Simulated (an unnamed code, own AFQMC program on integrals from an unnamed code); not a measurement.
# CH₂N+ (triplet): quantum Monte Carlo beside coupled cluster, cc-pVDZ

Aim: compute CH₂N+ (triplet) with auxiliary-field quantum Monte Carlo on the same integrals as coupled cluster, and set the energies side by side.

Computed with the unnamed code, Gaussian basis, and an in-house AFQMC program on its integrals; all values are calculated. Level: cc-pVDZ, frozen cores.

Plan: PBE (unrestricted); r2SCAN (unrestricted); PBE0 (unrestricted); B3LYP (unrestricted); wB97M-V (unrestricted); B2PLYP (unrestricted); CCSD(T) on UHF; CCSDT(Q) on UHF; Phaseless AFQMC, CISD trial on UHF; Phaseless AFQMC, single-determinant trial on UHF; Free-projection AFQMC, CISD trial on UHF.

1 further run of the same task is left out (it didn't finish).

### 1 The geometry

The geometry is a PBE0/def2-TZVP stationary point (not a proven minimum) of the parent state, kept for this charge and spin.

4 atoms, charge 1, spin multiplicity 3.

Atoms are counted from 1 here; the program's logs count them from 0.

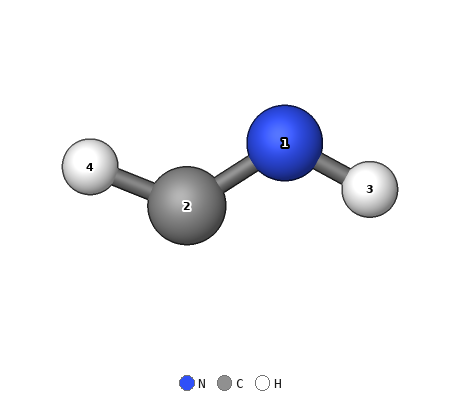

The structure; nitrogen blue, carbon grey, hydrogen white; atoms are numbered from 1 in the order of the file.

### 2 PBE (unrestricted)

in.yaml reads:

```yaml
crystal:
  periodic: [false, false, false]
  atoms:
    - {symbol: N, position_ang: [0.000000, -0.172031, 0.548148]}
    - {symbol: C, position_ang: [0.000000, 0.195022, -0.621447]}
    - {symbol: H, position_ang: [0.000000, 0.535251, 1.282826]}
    - {symbol: H, position_ang: [0.000000, -0.468538, -1.494872]}
basis:
  gaussian: {orbitals: cc-pVDZ}
total_charge: 1
magnetization: {spin_polarized: true, initial_magnetization: 2}
hamiltonian: {xc: {name: PBE}}
output: {orbitals: {seedname: orbitals}}
```

On the command line:

```
$ dft run in.yaml --threads 1 --pin off --events-out ev --progress --plain --max-ram 1382MiB
```

The log of the run:

```text
Functional definition: PBE
  name "PBE"
  cite "Perdew, Burke & Ernzerhof, Phys. Rev. Lett. 77, 3865 (1996) doi:10.1103/PhysRevLett.77.3865"
  parent pbe
  parameter kappa = 0.804
  parameter beta = 0.06672455060314922
  exchange = pbe_x(kappa = kappa, mu = beta*pi^2/3)
  correlation = pbe_c(beta = beta)
494 factors; their error is unknown
mean field evaluation 1: about -2535.3335 eV, gradient 3.5e1 eV
mean field evaluation 2: about -2528.6785 eV, gradient 5.0e1 eV
mean field evaluation 4: about -2540.9962 eV, gradient 1.6e0 eV
mean field evaluation 8: about -2540.9937 eV, gradient 1.1e-2 eV
mean field evaluation 16: about -2540.9937 eV, gradient 1.4e-5 eV
mean field evaluation 32: about -2541.1603 eV, gradient 6.4e-6 eV
mean field evaluation 64: about -2540.9937 eV, gradient 5.9e-6 eV
mean field -2541.16029238 eV, -93.3859182846 hartree, gradient 6.4e-6 eV, S^2 2.002537; 7 other end points of the search recorded, 0 dependent functions left out
reference -2541.16031200 eV, -93.3859190057 hartree; 8, 6 occupied and 30, 32 virtual orbitals, 494 factors
Total energy: -2541.16031200 eV, -93.3859190057 hartree
```

It took 2.4 s on 1 thread of Intel Xeon 6975P-C (Granite Rapids), shared host.

From the report: ⟨S²⟩ of the determinant 2.003 (pure triplet: 2.00).

### 3 r2SCAN (unrestricted)

Edit in.yaml of step 2 so:

```diff
@@ -11,3 +11,2 @@
 magnetization: {spin_polarized: true, initial_magnetization: 2}
-hamiltonian: {xc: {name: PBE}}
-output: {orbitals: {seedname: orbitals}}
+hamiltonian: {xc: {name: r2SCAN}}
```

The command is unchanged.

The log of the run:

```text
Functional definition: r2SCAN
  name "r2SCAN"
  cite "Furness, Kaplan, Ning, Perdew & Sun, J. Phys. Chem. Lett. 11, 8208 (2020) doi:10.1021/acs.jpclett.0c02405"
  cite "Furness, Kaplan, Ning, Perdew & Sun, J. Phys. Chem. Lett. 11, 9248 (2020) doi:10.1021/acs.jpclett.0c03077"
  parent r2scan
  parameter k0 = 0.174
  parameter k1 = 0.065
  parameter a1 = 4.9479
  exchange = r2scan_x(k0 = k0, k1 = k1, a1 = a1)
  correlation = r2scan_c
494 factors; their error is unknown
mean field evaluation 1: about -2538.4025 eV, gradient 3.1e1 eV
mean field evaluation 2: about -2535.5731 eV, gradient 3.9e1 eV
mean field evaluation 4: about -2542.8552 eV, gradient 1.1e0 eV
mean field evaluation 8: about -2542.8460 eV, gradient 9.3e-2 eV
mean field evaluation 16: about -2542.9061 eV, gradient 8.7e-1 eV
mean field evaluation 32: about -2543.0712 eV, gradient 1.1e-5 eV
mean field evaluation 64: about -2542.6610 eV, gradient 4.8e0 eV
mean field -2543.07122218 eV, -93.4561436595 hartree, gradient 1.1e-5 eV, S^2 2.004328; 6 other end points of the search recorded, 0 dependent functions left out
reference -2543.07122774 eV, -93.4561438638 hartree; 8, 6 occupied and 30, 32 virtual orbitals, 494 factors
Total energy: -2543.07122774 eV, -93.4561438638 hartree
```

Wall time 2.8 s (1 thread of Intel Xeon 6975P-C (Granite Rapids), shared host).

From the report: ⟨S²⟩ of the determinant 2.004 (pure triplet: 2.00).

### 4 PBE0 (unrestricted)

Edit in.yaml of step 3 so:

```diff
@@ -11,2 +11,3 @@
 magnetization: {spin_polarized: true, initial_magnetization: 2}
-hamiltonian: {xc: {name: r2SCAN}}
+hamiltonian: {xc: {name: PBE0}}
+output: {orbitals: {seedname: orbitals}}
```

Same command.

The log of the run:

```text
Functional definition: PBE0
  name "PBE0"
  cite "Adamo & Barone, J. Chem. Phys. 110, 6158 (1999) doi:10.1063/1.478522"
  cite "Perdew, Burke & Ernzerhof, Phys. Rev. Lett. 77, 3865 (1996) doi:10.1103/PhysRevLett.77.3865"
  parent pbe
  parameter a = 0.25
  parameter kappa = 0.804
  parameter beta = 0.06672455060314922
  exchange = (1 - a)*pbe_x(kappa = kappa, mu = beta*pi^2/3) + a*exact_x
  correlation = pbe_c(beta = beta)
355 factors; integrals over basis functions are off by at most 1.3e-3 eV
mean field evaluation 1: about -2537.7352 eV, gradient 2.8e1 eV
mean field evaluation 2: about -2537.5544 eV, gradient 2.9e1 eV
mean field evaluation 4: about -2541.2977 eV, gradient 5.6e-1 eV
mean field evaluation 8: about -2541.2983 eV, gradient 1.2e-2 eV
mean field evaluation 16: about -2541.3435 eV, gradient 6.3e-1 eV
mean field evaluation 32: about -2541.2983 eV, gradient 5.7e-5 eV
mean field -2541.45343118 eV, -93.3966909367 hartree, gradient 1.3e-5 eV, S^2 2.003410; 4 other end points of the search recorded, 0 dependent functions left out
reference -2541.45344584 eV, -93.3966914755 hartree; 8, 6 occupied and 30, 32 virtual orbitals, 355 factors
Total energy: -2541.45344584 eV, -93.3966914755 hartree
```

Run time: 0.84 s. Hardware: 1 thread of Intel Xeon 6975P-C (Granite Rapids), shared host.

From the report: ⟨S²⟩ of the determinant 2.003 (pure triplet: 2.00).

### 5 B3LYP (unrestricted)

Edit in.yaml of step 4 so:

```diff
@@ -11,3 +11,2 @@
 magnetization: {spin_polarized: true, initial_magnetization: 2}
-hamiltonian: {xc: {name: PBE0}}
-output: {orbitals: {seedname: orbitals}}
+hamiltonian: {xc: {name: B3LYP}}
```

The command is unchanged.

The log of the run:

```text
Functional definition: B3LYP
  name "B3LYP"
  cite "Stephens, Devlin, Chabalowski & Frisch, J. Phys. Chem. 98, 11623 (1994) doi:10.1021/j100096a001"
  cite "Becke, Phys. Rev. A 38, 3098 (1988) doi:10.1103/PhysRevA.38.3098"
  cite "Lee, Yang & Parr, Phys. Rev. B 37, 785 (1988) doi:10.1103/PhysRevB.37.785"
  cite "Vosko, Wilk & Nusair, Can. J. Phys. 58, 1200 (1980) doi:10.1139/p80-159"
  parameter a0 = 0.2
  parameter ax = 0.72
  parameter ac = 0.81
  exchange = (1 - a0 - ax)*slater_x + ax*b88_x + a0*exact_x
  correlation = (1 - ac)*vwn_rpa_c + ac*lyp_c
355 factors; integrals over basis functions are off by at most 1.3e-3 eV
mean field evaluation 1: about -2540.0328 eV, gradient 3.1e1 eV
mean field evaluation 2: about -2538.7423 eV, gradient 3.5e1 eV
mean field evaluation 4: about -2544.3396 eV, gradient 7.0e-1 eV
mean field evaluation 8: about -2544.3409 eV, gradient 8.8e-3 eV
mean field evaluation 16: about -2544.3728 eV, gradient 6.0e-1 eV
mean field evaluation 32: about -2544.3409 eV, gradient 1.1e-5 eV
mean field -2544.43640076 eV, -93.5063130470 hartree, gradient 1.1e-5 eV, S^2 2.002880; 4 other end points of the search recorded, 0 dependent functions left out
reference -2544.43654179 eV, -93.5063182296 hartree; 8, 6 occupied and 30, 32 virtual orbitals, 355 factors
Total energy: -2544.43654179 eV, -93.5063182296 hartree
```

It took 0.9 s on 1 thread of Intel Xeon 6975P-C (Granite Rapids), shared host.

From the report: ⟨S²⟩ of the determinant 2.003 (pure triplet: 2.00).

### 6 wB97M-V (unrestricted)

Edit in.yaml of step 5 so:

```diff
@@ -11,2 +11,3 @@
 magnetization: {spin_polarized: true, initial_magnetization: 2}
-hamiltonian: {xc: {name: B3LYP}}
+hamiltonian: {xc: {name: wB97M-V}}
+output: {orbitals: {seedname: orbitals}}
```

Launched as before.

The log of the run:

```text
Functional definition: wB97M-V
  name "wB97M-V"
  cite "Mardirossian & Head-Gordon, J. Chem. Phys. 144, 214110 (2016) doi:10.1063/1.4952647"
  cite "Becke, J. Chem. Phys. 107, 8554 (1997) doi:10.1063/1.475007"
  cite "Vydrov & Van Voorhis, J. Chem. Phys. 133, 244103 (2010) doi:10.1063/1.3521275"
  # Of w^i u^j: cxij and so on, Table III.
  parameter omega = 0.3/bohr
  parameter cx = 0.15
  parameter cx01 = 1.007
  parameter cx10 = 0.259
  parameter css00 = 0.443
  parameter css04 = -1.437
  parameter css10 = -4.535
  parameter css20 = -3.390
  parameter css43 = 4.278
  parameter cos00 = 1.000
  parameter cos10 = 1.358
  parameter cos20 = 2.924
  parameter cos21 = -8.812
  parameter cos60 = -1.390
  parameter cos61 = 9.142
  parameter b = 6.0
  parameter c = 0.01
  gx(w, u) = 1 - cx + cx01*u + cx10*w
  gss(w, u) = css00 + css04*u^4 + css10*w + css20*w^2 + css43*w^4*u^3
  gos(w, u) = cos00 + cos10*w + (cos20 + cos21*u)*w^2 + (cos60 + cos61*u)*w^6
  exchange = spin_sum(e_x_unif_sr(omega)*gx(b97_w, b97_u_x)) + cx*exact_x_sr(omega) + exact_x_lr(omega)
  correlation = spin_sum(e_c_pw_mod_same_spin*gss(b97_w, b97_u_same))
      + integral(e_c_pw_mod_opposite_spin*gos(b97_w_opposite, b97_u_opposite)) + vv10(b, c)
355 factors; integrals over basis functions are off by at most 1.3e-3 eV
109 factors; integrals over basis functions are off by at most 6.8e-6 eV
mean field evaluation 1: about -2540.9346 eV, gradient 2.3e1 eV
mean field evaluation 2: about -2542.1356 eV, gradient 1.7e1 eV
mean field evaluation 4: about -2543.2991 eV, gradient 4.2e-1 eV
mean field evaluation 8: about -2543.3020 eV, gradient 1.9e-2 eV
mean field evaluation 16: about -2543.3166 eV, gradient 5.3e-1 eV
mean field evaluation 32: about -2540.9346 eV, gradient 2.3e1 eV
mean field -2543.33337684 eV, -93.4657776656 hartree, gradient 1.5e-5 eV, S^2 2.002941; 4 other end points of the search recorded, 0 dependent functions left out
reference -2543.33339796 eV, -93.4657784417 hartree; 8, 6 occupied and 30, 32 virtual orbitals, 355 factors
Total energy: -2543.33339796 eV, -93.4657784417 hartree
```

Wall time 3.8 s (1 thread of Intel Xeon 6975P-C (Granite Rapids), shared host).

From the report: ⟨S²⟩ of the determinant 2.003 (pure triplet: 2.00).

### 7 B2PLYP (unrestricted)

Edit in.yaml of step 6 so:

```diff
@@ -11,3 +11,3 @@
 magnetization: {spin_polarized: true, initial_magnetization: 2}
-hamiltonian: {xc: {name: wB97M-V}}
-output: {orbitals: {seedname: orbitals}}
+hamiltonian: {xc: {name: B2PLYP}}
+correlation: {electrons: outside_noble_gas}
```

Same command.

The log of the run:

```text
Functional definition: B2PLYP
  name "B2PLYP"
  cite "Grimme, J. Chem. Phys. 124, 034108 (2006) doi:10.1063/1.2148954"
  cite "Becke, Phys. Rev. A 38, 3098 (1988) doi:10.1103/PhysRevA.38.3098"
  cite "Lee, Yang & Parr, Phys. Rev. B 37, 785 (1988) doi:10.1103/PhysRevB.37.785"
  parameter a = 0.53
  parameter c = 0.27
  exchange = (1 - a)*b88_x + a*exact_x
  correlation = (1 - c)*lyp_c + c*(mp2_os + mp2_ss)
355 factors; integrals over basis functions are off by at most 1.3e-3 eV
mean field evaluation 1: about -2537.4619 eV, gradient 2.3e1 eV
mean field evaluation 2: about -2537.4604 eV, gradient 2.3e1 eV
mean field evaluation 4: about -2539.7926 eV, gradient 3.0e0 eV
mean field evaluation 8: about -2539.8346 eV, gradient 7.5e-2 eV
mean field evaluation 16: about -2539.8348 eV, gradient 2.2e-5 eV
mean field evaluation 32: about -2539.8348 eV, gradient 3.3e-2 eV
mean field -2539.94433524 eV, -93.3412326840 hartree, gradient 9.8e-6 eV, S^2 2.004749; 4 other end points of the search recorded, 0 dependent functions left out
2 core orbitals not correlated: weight in the atoms' cores, before any rotation towards them, 1.000 or more for the frozen orbitals, at most 0.000 for the correlated occupied ones
reference -2539.94442513 eV, -93.3412359875 hartree; 6, 4 occupied and 30, 32 virtual orbitals, 355 factors
second order -7.14238375 eV of doubles, -0.00000000 eV of singles
Total energy: -2541.87286875 eV, -93.4121049831 hartree
```

Run time: 1.1 s. Hardware: 1 thread of Intel Xeon 6975P-C (Granite Rapids), shared host.

From the report: ⟨S²⟩ of the determinant 2.005 (pure triplet: 2.00).

### 8 CCSD(T) on UHF

Edit in.yaml of step 7 so:

```diff
@@ -11,3 +11,2 @@
 magnetization: {spin_polarized: true, initial_magnetization: 2}
-hamiltonian: {xc: {name: B2PLYP}}
-correlation: {electrons: outside_noble_gas}
+correlation: {method: ccsd_t, electrons: outside_noble_gas, hamiltonian_folder: ham}
```

Same command.

The log of the run:

```text
Functional definition: HF
  name "HF"
  cite "Fock, Z. Phys. 61, 126 (1930) doi:10.1007/BF01340294"
  parent pbe
  exchange = exact_x
  correlation = 0
355 factors; integrals over basis functions are off by at most 1.3e-3 eV
mean field evaluation 1: about -2529.4374 eV, gradient 1.6e1 eV
mean field evaluation 2: about -2529.4379 eV, gradient 1.6e1 eV
mean field evaluation 4: about -2530.7666 eV, gradient 2.1e0 eV
mean field evaluation 8: about -2530.8200 eV, gradient 9.7e-2 eV
mean field evaluation 16: about -2530.8630 eV, gradient 7.0e-1 eV
mean field evaluation 32: about -2530.8177 eV, gradient 2.1e-1 eV
mean field evaluation 64: about -2530.8203 eV, gradient 1.4e-2 eV
mean field evaluation 96: about -2530.9407 eV, gradient 1.9e-5 eV
mean field evaluation 128: about -2527.8010 eV, gradient 2.0e0 eV
mean field evaluation 160: about -2525.9400 eV, gradient 1.4e0 eV
mean field evaluation 192: about -2530.8197 eV, gradient 2.6e-2 eV
mean field evaluation 224: about -2527.0706 eV, gradient 1.1e0 eV
mean field evaluation 256: about -2528.6515 eV, gradient 2.3e-1 eV
mean field -2530.97184829 eV, -93.0114998701 hartree, gradient 2.0e-6 eV, S^2 2.008500; 11 other end points of the search recorded, 0 dependent functions left out
determinant -2530.97184829 eV, -93.0114998701 hartree, with singles and doubles -2537.54101837 eV, -93.2529124179 hartree
determinant -2530.94068810 eV, -93.0103547544 hartree, with singles and doubles -2537.57679163 eV, -93.2542270610 hartree
determinant -2530.82029033 eV, -93.0059302180 hartree, with singles and doubles -2537.36992026 eV, -93.2466246783 hartree
determinant -2528.68460027 eV, -92.9274450560 hartree, with singles and doubles -2535.56243203 eV, -93.1802007111 hartree
determinant -2530.97184829 eV, -93.0114998701 hartree, with singles and doubles -2537.57140433 eV, -93.2540290813 hartree
determinant -2530.94068810 eV, -93.0103547544 hartree, with singles and doubles -2537.58411460 eV, -93.2544961752 hartree
determinant -2530.82029033 eV, -93.0059302180 hartree, with singles and doubles -2537.37145346 eV, -93.2466810225 hartree
2 core orbitals not correlated: weight in the atoms' cores, before any rotation towards them, 1.000 or more for the frozen orbitals, at most 0.000 for the correlated occupied ones
reference -2530.94068810 eV, -93.0103547544 hartree; 6, 4 occupied and 30, 32 virtual orbitals, 355 factors
second order -5.78926031 eV of doubles, -0.00000000 eV of singles
cycle   1  -6.64342491 eV  change    1.6e-6 eV  update   3.5e-6
perturbative correction -0.21963647 eV, -0.0080714913 hartree
Total energy: -2537.80374948 eV, -93.2625676081 hartree
```

Run time: 2.2 s. Hardware: 1 thread of Intel Xeon 6975P-C (Granite Rapids), shared host.

From the report: ⟨S²⟩ of the determinant 2.008 (pure triplet: 2.00); correlation -6.8631 eV; T1 0.018; largest double amplitude 0.12.

This run also writes the integrals to the folder ham.

### 9 CCSDT(Q) on UHF

Edit in.yaml of step 8 so:

```diff
@@ -11,2 +11,2 @@
 magnetization: {spin_polarized: true, initial_magnetization: 2}
-correlation: {method: ccsd_t, electrons: outside_noble_gas, hamiltonian_folder: ham}
+correlation: {method: ccsdt_q, electrons: outside_noble_gas}
```

Same command.

The log of the run:

```text
Functional definition: HF
  name "HF"
  cite "Fock, Z. Phys. 61, 126 (1930) doi:10.1007/BF01340294"
  parent pbe
  exchange = exact_x
  correlation = 0
699 factors; integrals over basis functions are off by at most 1.9e-7 eV
mean field evaluation 1: about -2529.4374 eV, gradient 1.6e1 eV
mean field evaluation 2: about -2529.4380 eV, gradient 1.6e1 eV
mean field evaluation 4: about -2530.7667 eV, gradient 2.1e0 eV
mean field evaluation 8: about -2530.8200 eV, gradient 9.7e-2 eV
mean field evaluation 16: about -2530.8630 eV, gradient 7.1e-1 eV
mean field evaluation 32: about -2530.8177 eV, gradient 2.1e-1 eV
mean field evaluation 64: about -2530.8203 eV, gradient 1.4e-2 eV
mean field evaluation 96: about -2530.9407 eV, gradient 1.9e-5 eV
mean field evaluation 128: about -2527.8011 eV, gradient 2.0e0 eV
mean field evaluation 160: about -2525.9400 eV, gradient 1.4e0 eV
mean field evaluation 192: about -2530.8197 eV, gradient 2.6e-2 eV
mean field evaluation 224: about -2527.0706 eV, gradient 1.1e0 eV
mean field evaluation 256: about -2528.6515 eV, gradient 2.3e-1 eV
mean field -2530.97187219 eV, -93.0115007485 hartree, gradient 1.8e-6 eV, S^2 2.008500; 11 other end points of the search recorded, 0 dependent functions left out
determinant -2530.97187219 eV, -93.0115007485 hartree, with singles and doubles -2537.54102980 eV, -93.2529128381 hartree
determinant -2530.94071117 eV, -93.0103556023 hartree, with singles and doubles -2537.57680248 eV, -93.2542274599 hartree
determinant -2530.82031631 eV, -93.0059311728 hartree, with singles and doubles -2537.36993556 eV, -93.2466252408 hartree
determinant -2528.68462880 eV, -92.9274461044 hartree, with singles and doubles -2535.56244905 eV, -93.1802013365 hartree
determinant -2530.97187219 eV, -93.0115007485 hartree, with singles and doubles -2537.57141622 eV, -93.2540295186 hartree
determinant -2530.94071117 eV, -93.0103556023 hartree, with singles and doubles -2537.58412583 eV, -93.2544965879 hartree
determinant -2530.82031631 eV, -93.0059311728 hartree, with singles and doubles -2537.37146860 eV, -93.2466815790 hartree
2 core orbitals not correlated: weight in the atoms' cores, before any rotation towards them, 1.000 or more for the frozen orbitals, at most 0.000 for the correlated occupied ones
reference -2530.94071117 eV, -93.0103556023 hartree; 6, 4 occupied and 30, 32 virtual orbitals, 699 factors
second order -5.78926904 eV of doubles, -0.00000000 eV of singles
cycle   1  -6.29563018 eV  change   -5.1e-1 eV  update   7.1e-2
cycle   2  -6.64297174 eV  change   -3.5e-1 eV  update   3.4e-2
cycle   3  -6.81970917 eV  change   -1.8e-1 eV  update   2.4e-2
cycle   4  -6.81366586 eV  change    6.0e-3 eV  update   1.6e-2
cycle   5  -6.84572779 eV  change   -3.2e-2 eV  update   1.3e-2
cycle   6  -6.90209902 eV  change   -5.6e-2 eV  update   1.0e-2
cycle   7  -6.92078583 eV  change   -1.9e-2 eV  update   6.1e-3
cycle   8  -6.93251181 eV  change   -1.2e-2 eV  update   3.2e-3
cycle   9  -6.93610152 eV  change   -3.6e-3 eV  update   1.5e-3
cycle  10  -6.93527894 eV  change    8.2e-4 eV  update   7.6e-4
cycle  11  -6.93671097 eV  change   -1.4e-3 eV  update   3.8e-4
cycle  12  -6.93660838 eV  change    1.0e-4 eV  update   2.1e-4
cycle  13  -6.93664570 eV  change   -3.7e-5 eV  update   1.2e-4
cycle  14  -6.93658813 eV  change    5.8e-5 eV  update   7.5e-5
cycle  15  -6.93654438 eV  change    4.4e-5 eV  update   3.8e-5
cycle  16  -6.93658354 eV  change   -3.9e-5 eV  update   1.9e-5
cycle  17  -6.93659472 eV  change   -1.1e-5 eV  update   8.5e-6
cycle  18  -6.93659220 eV  change    2.5e-6 eV  update   4.1e-6
cycle  19  -6.93658881 eV  change    3.4e-6 eV  update   2.6e-6
cycle  20  -6.93658278 eV  change    6.0e-6 eV  update   1.8e-6
cycle  21  -6.93657774 eV  change    5.0e-6 eV  update   1.2e-6
cycle  22  -6.93657547 eV  change    2.3e-6 eV  update   7.5e-7
cycle  23  -6.93657428 eV  change    1.2e-6 eV  update   4.1e-7
cycle  24  -6.93657377 eV  change    5.2e-7 eV  update   2.0e-7
cycle  25  -6.93657408 eV  change   -3.1e-7 eV  update   1.1e-7
perturbative correction -0.01960455 eV, -0.0007204541 hartree
Total energy: -2537.89688980 eV, -93.2659904520 hartree
```

Run time: 13 s. Hardware: 1 thread of Intel Xeon 6975P-C (Granite Rapids), shared host; peak memory 0.29 GiB.

From the report: ⟨S²⟩ of the determinant 2.008 (pure triplet: 2.00); correlation -6.9562 eV; T1 0.019; largest double amplitude 0.26.

[end of part 1 of 2]
